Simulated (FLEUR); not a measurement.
## HoAs: which magnetic order is lowest

Wanted: the moments of HoAs and the energy of each order that was tried.

Calculated with FLEUR MaX-R8.1; PBE with U = 6.7 eV, J = 0.7 eV on Ho f; all-electron FLAPW, Dirac cores, scalar-relativistic bands.

## Step 1: The starting structure

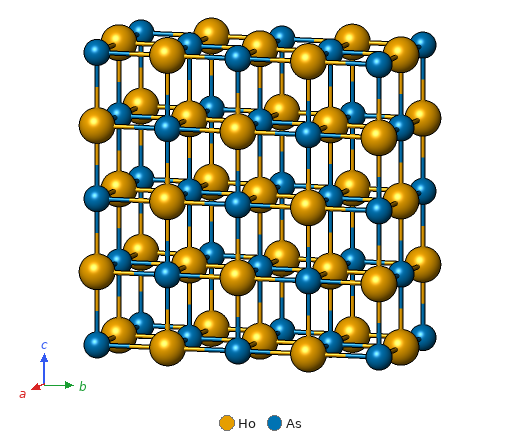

The starting structure, seen slightly off an axis (holmium orange, arsenic blue). 1×2×2 cells are drawn. This picture shows the conventional cell, with its axes. Some periodic images of atoms are drawn too.

## Step 2: Run 1 (ferro +)

The parallel start comes first: it shows whether parallel moments hold. The U counters the self-interaction that shrinks the moments of a localised shell.

The file n_mmp_mat seeds the f occupations with whole cubic orbitals by Hund's first rule, so that the U acts from the first pass. inpgen writes inp.xml from crystal.txt; cutoffs, mixing, functional, smearing and local orbitals are then set in the file. The k list default-1 (kpts.xml, not shown) is a Γ-centred 8×8×8 mesh; where the ranks do not divide the number of points, some are split in two of half the weight.

inp.xml reads:

```
<?xml version="1.0" encoding="UTF-8" standalone="no"?>
<fleurInput fleurInputVersion="0.39">
   <comment>
      HoAs
   </comment>
   <calculationSetup>
      <cutoffs Kmax="3.6" Gmax="10.8" GmaxXC="10.8" numbands="0"/>
      <scfLoop itmax="130" minDistance="0.0001" maxIterBroyd="15" imix="Anderson" alpha="0.05" precondParam="0.0" spinf="2.0" sdNocoIR="T"/>
      <coreElectrons ctail="T" frcor="F" kcrel="0" coretail_lmax="0"/>
      <xcFunctional name="pbe" relativisticCorrections="F"/>
      <magnetism jspins="2"/>
      <soc l_soc="F" theta="0.0" phi="0.0" spav="F"/>
      <expertModes spex="0" secvar="F"/>
      <geometryOptimization l_f="F" forcealpha="1.0" forcemix="BFGS" epsdisp="0.00001" epsforce="0.00001"/>
      <ldaU l_linMix="F" mixParam="0.05" spinf="1.0"/>
   </calculationSetup>
   <cell>
      <bzIntegration valenceElectrons="36.0" mode="hist" fermiSmearingEnergy="0.00183747">
         <kPointListSelection listName="default-1"/>
         <xi:include xmlns:xi="http://www.w3.org/2001/XInclude" href="kpts.xml"> </xi:include>
      </bzIntegration>
      <xi:include xmlns:xi="http://www.w3.org/2001/XInclude" href="sym.xml"> </xi:include>
      <bulkLattice scale="1.0">
         <bravaisMatrix>
            <row-1>    0.0000000000000000     5.4509150064086995     5.4509150064086995</row-1>
            <row-2>    5.4509150064086995     0.0000000000000000     5.4509150064086995</row-2>
            <row-3>    5.4509150064086995     5.4509150064086995     0.0000000000000000</row-3>
         </bravaisMatrix>
      </bulkLattice>
   </cell>
   <atomSpecies>
      <species name="Holmium (H4.001" element="Ho" atomicNumber="67">
         <mtSphere radius="2.66" gridPoints="879" logIncrement="0.015"/>
         <atomicCutoffs lmax="10" lnonsphr="8"/>
         <electronConfig flipSpins="F">
            <coreConfig>(1s1/2) (2s1/2) (2p1/2) (2p3/2) (3s1/2) (3p1/2) (3p3/2) (4s1/2) (3d3/2) (3d5/2) (4p1/2) (4p3/2) (4d3/2) (4d5/2)</coreConfig>
            <valenceConfig>(5s1/2) (5p1/2) (5p3/2) (6s1/2) (4f5/2) (4f7/2)</valenceConfig>
            <stateOccupation state="(4f5/2)" spinUp="3.0" spinDown="1.7142857142857"/>
            <stateOccupation state="(4f7/2)" spinUp="4.0" spinDown="2.2857142857143"/>
         </electronConfig>
         <energyParameters s="6" p="6" d="5" f="4"/>
         <ldaU l="3" U="6.7" J="0.7" l_amf="F"/>
         <lo type="SCLO" l="0" n="5" eDeriv="0"/>
         <lo type="SCLO" l="1" n="5" eDeriv="0"/>
      </species>
      <species name="Arsenic (As)" element="As" atomicNumber="33">
         <mtSphere radius="2.66" gridPoints="879" logIncrement="0.014"/>
         <atomicCutoffs lmax="10" lnonsphr="8"/>
         <electronConfig flipSpins="F">
            <coreConfig>(1s1/2) (2s1/2) (2p1/2) (2p3/2) (3s1/2) (3p1/2) (3p3/2)</coreConfig>
            <valenceConfig>(4s1/2) (3d3/2) (3d5/2) (4p1/2) (4p3/2)</valenceConfig>
            <stateOccupation state="(4p1/2)" spinUp="0.500000" spinDown="0.500000"/>
            <stateOccupation state="(4p3/2)" spinUp="1.000000" spinDown="1.000000"/>
         </electronConfig>
         <energyParameters s="4" p="4" d="3" f="4"/>
      </species>
   </atomSpecies>
   <atomGroups>
      <atomGroup species="Holmium (H4.001">
         <relPos label="                   1">1.000/2.000 1.000/2.000 1.000/2.000</relPos>
         <force calculate="T" relaxXYZ="TTT"/>
      </atomGroup>
      <atomGroup species="Arsenic (As)">
         <relPos label="                   2">.0000000000 .0000000000 .0000000000</relPos>
         <force calculate="T" relaxXYZ="TTT"/>
      </atomGroup>
   </atomGroups>
   <output dos="F" band="F" slice="F">
      <bandDOS minEnergy="-.5*Htr" maxEnergy="0.5*Htr" sigma="0.015" storeEVData="T"/>
      <plotting iplot="0" polar="F">
         <plot TwoD="T" vec1="  1.0  0.0  0.0" vec2="  0.0  1.0  0.0" vec3="  0.0  0.0  1.0" zero="  0.0  0.0  0.0" file="plot"/>
      </plotting>
      <moessbauerParams electricFieldGradient="F" isomerShift="F" coreHyperfine="F" valenceHyperfine="F"/>
   </output>
</fleurInput>
```

crystal.txt reads:

```
HoAs
&input film=F cartesian=F /
0.00000000000  2.88450000000  2.88450000000
2.88450000000  0.00000000000  2.88450000000
2.88450000000  2.88450000000  0.00000000000
1.8897261246
1.0 1.0 1.0

2
67 0.50000000000  0.50000000000  0.50000000000 : 4.001
33 0.00000000000  0.00000000000  0.00000000000

&kpt div1=8 div2=8 div3=8 gamma=T /
```

Started as:

```console
> OMP_NUM_THREADS=1 inpgen -f crystal.txt > inpgen.log  # inp.xml is then edited as shown
> OMP_NUM_THREADS=1 mpirun -n 4 fleur_MPI > fleur.log
```

The program printed:

```text
Welcome to FLEUR        (www.flapw.de)
      MaX-Release 8.1          (www.max-centre.eu)

 ========== k-point set info ==========
 Selected k-point list: default-1
 k-point list type: mesh
 0 x 0 x 0
 Number of k points: 32

 ------------Calculation Setup---------------------------
 Number of MPI-tasks      :            4
 Number of PE/node        :            4
 Number of OMP-threads    :            1
 k-points in parallel     :            4
 pe's per k-point         :            1
 No of k-point loops      :            8
 Eigenvalue solver        :       lapack
 Number of basis functions:          278
 Approximate size of matrices (H+S) per k-point:         0.001 GB
 --------------------------------------------------------
 Iteration:     1   Distance:      50.13195037 me/bohr^3
 Iteration:     2   Distance:      47.23208550 me/bohr^3
 Iteration:     3   Distance:      38.23206636 me/bohr^3
 Iteration:     4   Distance:     105.19909667 me/bohr^3
 Iteration:     5   Distance:      98.75359115 me/bohr^3
 Iteration:     6   Distance:      97.70904157 me/bohr^3
 Iteration:     7   Distance:       8.83952092 me/bohr^3
 Iteration:     8   Distance:       8.59214671 me/bohr^3
 Iteration:     9   Distance:       3.18033390 me/bohr^3
 Iteration:    10   Distance:       2.88762397 me/bohr^3
 Iteration:    11   Distance:       2.11437908 me/bohr^3
 Iteration:    12   Distance:       1.61543310 me/bohr^3
 Iteration:    13   Distance:       1.57004073 me/bohr^3
 Iteration:    14   Distance:       0.44712546 me/bohr^3
 Iteration:    15   Distance:       0.43065426 me/bohr^3
 Iteration:    16   Distance:       0.41665947 me/bohr^3
 Iteration:    17   Distance:       0.31052469 me/bohr^3
 Iteration:    18   Distance:       0.03750969 me/bohr^3
 Iteration:    19   Distance:       0.03747630 me/bohr^3
 Iteration:    20   Distance:       0.01514745 me/bohr^3
 Iteration:    21   Distance:       0.00217376 me/bohr^3
 Iteration:    22   Distance:       0.00427934 me/bohr^3
 Iteration:    23   Distance:       0.00051307 me/bohr^3
 Iteration:    24   Distance:       0.00025538 me/bohr^3
 Iteration:    25   Distance:       0.00020613 me/bohr^3
 Iteration:    26   Distance:       0.00006144 me/bohr^3

 ********************************************************************
 Run finished successfully
 Stop message:
   all done
 ********************************************************************

--- out.xml (last complete iteration) ---
<iteration numberForCurrentRun="   26" overallNumber="   26">
         [... left out ...]
         <bandgap value="0.0856154256" units="eV"/>
         <sumValenceSingleParticleEnergies value="-14.8026910975" units="Htr"/>
         <FermiEnergy value="0.2991849443" units="Htr"/>
         <valenceDensity>
            <mtCharges spin="1">
               <mtCharge atomType="1" total="11.4296329" s="1.0729504" p="2.9915825" d="0.3833290" f="6.9792540"/>
               <mtCharge atomType="2" total="7.1995228" s="0.7927054" p="1.3904297" d="5.0075536" f="0.0061016"/>
            </mtCharges>
            <mtCharges spin="2">
               <mtCharge atomType="1" total="7.4210596" s="1.0689534" p="2.9804735" d="0.3374827" f="3.0315989"/>
               <mtCharge atomType="2" total="7.2307082" s="0.7956649" p="1.4208662" d="5.0062729" f="0.0055218"/>
            </mtCharges>
            <spinDependentCharge spin="1" total="20.0013941" interstitial="1.3722384" mtSpheres="18.6291557"/>
            <spinDependentCharge spin="2" total="15.9986059" interstitial="1.3468381" mtSpheres="14.6517678"/>
            <totalCharge value="36.0000000000"/>
         </valenceDensity>
         [... left out ...]
         <allElectronCharges>
            <spinDependentCharge spin="1" total="52.0013941" interstitial="1.3722567" mtSpheres="50.6291375"/>
            <spinDependentCharge spin="2" total="47.9986058" interstitial="1.3468569" mtSpheres="46.6517490"/>
            <totalCharge value="99.9999999868"/>
         </allElectronCharges>
         <magneticMomentsInMTSpheres units="muBohr">
            <globalMagMoment atomType="1" vec="0.00000   0.00000   4.00857"/>
            <localMagMoment atomType="1" vec="0.00000   0.00000   4.00857"/>
            <globalMagMoment atomType="2" vec="0.00000   0.00000  -0.03119"/>
            <localMagMoment atomType="2" vec="0.00000   0.00000  -0.03119"/>
         </magneticMomentsInMTSpheres>
         <moessbauerParams unitsHFF="kG" unitsIS="e/bohr^3" unitsEFG="Htr/bohr^2">
         </moessbauerParams>
         <totalEnergy value="   -14889.7726918716" units="Htr">
            <sumOfEigenvalues value="    -9055.7571090109">
               <coreElectrons value="-9040.9544179134"/>
               <valenceElectrons value="-14.8026910975"/>
            </sumOfEigenvalues>
            <densityCoulombPotentialIntegral value="-24799.2501690379"/>
            <densityEffectivePotentialIntegral value="-25263.8828296089"/>
            <chargeDenXCDenIntegral value="-355.7761462494"/>
            <FockExchangeEnergyValence value="0.0000000000"/>
            <FockExchangeEnergyCore value="0.0000000000"/>
            <atomTypeDependentContributions atomType="1">
               <electronNucleiInteractionDifferentMTs value="15571.9299555147"/>
               <MadelungTerm value="-34.2530465011"/>
            </atomTypeDependentContributions>
            <atomTypeDependentContributions atomType="2">
               <electronNucleiInteractionDifferentMTs value="2728.7017694335"/>
               <MadelungTerm value="-8.7380526534"/>
            </atomTypeDependentContributions>
            <dftUCorrection value="-1.1256424015"/>
            <tkbTimesEntropy value="0.0000331835"/>
            <freeEnergy value="-14889.7727250551"/>
            <extrapolationTo0K value="-14889.7727084634"/>
         </totalEnergy>
         <ldaUDensityMatrix>
            <densityMatrixFor spin="1" atomType="1" uIndex="1" l="3" U="6.70000000" J="0.70000000">
               (+0.99762,+0.00000) (+0.00000,+0.00000) (+0.00000,+0.00000) (+0.00000,+0.00000) (+0.00136,+0.00000) (+0.00000,+0.00000) (+0.00000,+0.00000)
               (+0.00000,+0.00000) (+0.99575,+0.00000) (+0.00000,+0.00000) (+0.00000,+0.00000) (+0.00000,+0.00000) (+0.00011,+0.00000) (+0.00000,+0.00000)
               (+0.00000,+0.00000) (+0.00000,+0.00000) (+0.99692,+0.00000) (+0.00000,+0.00000) (+0.00000,+0.00000) (+0.00000,+0.00000) (+0.00136,+0.00000)
               (+0.00000,+0.00000) (+0.00000,+0.00000) (+0.00000,+0.00000) (+0.99868,+0.00000) (+0.00000,+0.00000) (+0.00000,+0.00000) (+0.00000,+0.00000)
               (+0.00136,+0.00000) (+0.00000,+0.00000) (+0.00000,+0.00000) (+0.00000,+0.00000) (+0.99692,+0.00000) (+0.00000,+0.00000) (+0.00000,+0.00000)
               (+0.00000,+0.00000) (+0.00011,+0.00000) (+0.00000,+0.00000) (+0.00000,+0.00000) (+0.00000,+0.00000) (+0.99575,+0.00000) (+0.00000,+0.00000)
               (+0.00000,+0.00000) (+0.00000,+0.00000) (+0.00136,+0.00000) (+0.00000,+0.00000) (+0.00000,+0.00000) (+0.00000,+0.00000) (+0.99762,+0.00000)
            </densityMatrixFor>
            <densityMatrixFor spin="2" atomType="1" uIndex="1" l="3" U="6.70000000" J="0.70000000">
               (+0.38285,+0.00000) (+0.00000,+0.00000) (+0.00000,+0.00000) (+0.00000,+0.00000) (-0.47392,+0.00000) (+0.00000,+0.00000) (+0.00000,+0.00000)
               (+0.00000,+0.00000) (+0.49750,+0.00000) (+0.00000,+0.00000) (+0.00000,+0.00000) (+0.00000,+0.00000) (+0.49718,+0.00000) (+0.00000,+0.00000)
               (+0.00000,+0.00000) (+0.00000,+0.00000) (+0.62758,+0.00000) (+0.00000,+0.00000) (+0.00000,+0.00000) (+0.00000,+0.00000) (-0.47392,+0.00000)
               (+0.00000,+0.00000) (+0.00000,+0.00000) (+0.00000,+0.00000) (+0.01575,+0.00000) (+0.00000,+0.00000) (+0.00000,+0.00000) (+0.00000,+0.00000)
               (-0.47392,+0.00000) (+0.00000,+0.00000) (+0.00000,+0.00000) (+0.00000,+0.00000) (+0.62758,+0.00000) (+0.00000,+0.00000) (+0.00000,+0.00000)
               (+0.00000,+0.00000) (+0.49718,+0.00000) (+0.00000,+0.00000) (+0.00000,+0.00000) (+0.00000,+0.00000) (+0.49750,+0.00000) (+0.00000,+0.00000)
               (+0.00000,+0.00000) (+0.00000,+0.00000) (-0.47392,+0.00000) (+0.00000,+0.00000) (+0.00000,+0.00000) (+0.00000,+0.00000) (+0.38285,+0.00000)
            </densityMatrixFor>
         </ldaUDensityMatrix>
         <ldaUDensityMatrixConvergence>
            <distance spin="1" distance="0.000000"/>
            <distance spin="2" distance="0.000002"/>
         </ldaUDensityMatrixConvergence>
         <densityConvergence units="me/bohr^3">
            <chargeDensity spin="1" distance="0.0000279139"/>
            <chargeDensity spin="2" distance="0.0000388949"/>
            <overallChargeDensity distance="0.0000614420"/>
            <spinDensity distance="0.0000284407"/>
         </densityConvergence>
      </iteration>
```

Run time: 24 s. Hardware: 4 MPI ranks of AMD EPYC 7R43, shared host; peak memory 0.27 GiB.

Spin moment in the muffin-tin sphere by atom:

```csv
atom,spin moment in the muffin-tin sphere (μB)
Ho1,4.01
As2,-0.03
```

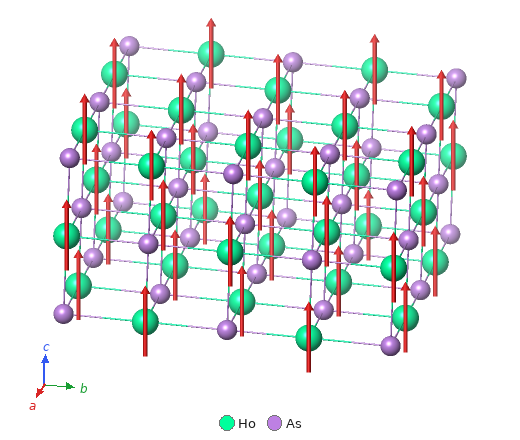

Spin moment in the muffin-tin sphere as arrows, the longest 4.01 μB. Up and down stand for the sign. Arrows give size and sign along the axis of quantisation, drawn up and down the page. 2×2×1 conventional cells are drawn. Some periodic images of atoms are drawn too.

This step gave:

```yaml
free_energy: -405171.3567 eV
program_s_band_gap_on_this_mesh_in_a_metal_only_a_level_spacing: 0.08562 eV
magnetization: 4.003 μB
final_state: ferromagnetic
```

After 26 cycles the largest moment stands at 4.01 μB.

[end of part 1 of 3]

[Logs and program files are shortened in this print: banners, set-up blocks, solver, clock and traceback lines can be left out without a mark of their own.]

[Logs are printed without paths, hosts, clocks, repeated set-up lines and the standing remarks that a program may print on its own settings, such as how far it seeks lower states.]

[Hosts, paths, dates, database ids (printed as entryN), source tags and the programs' standing remarks are cut or masked in the printed files.]

[Where a cell is said to come from a database of computed structures, the database is the Materials Project.]
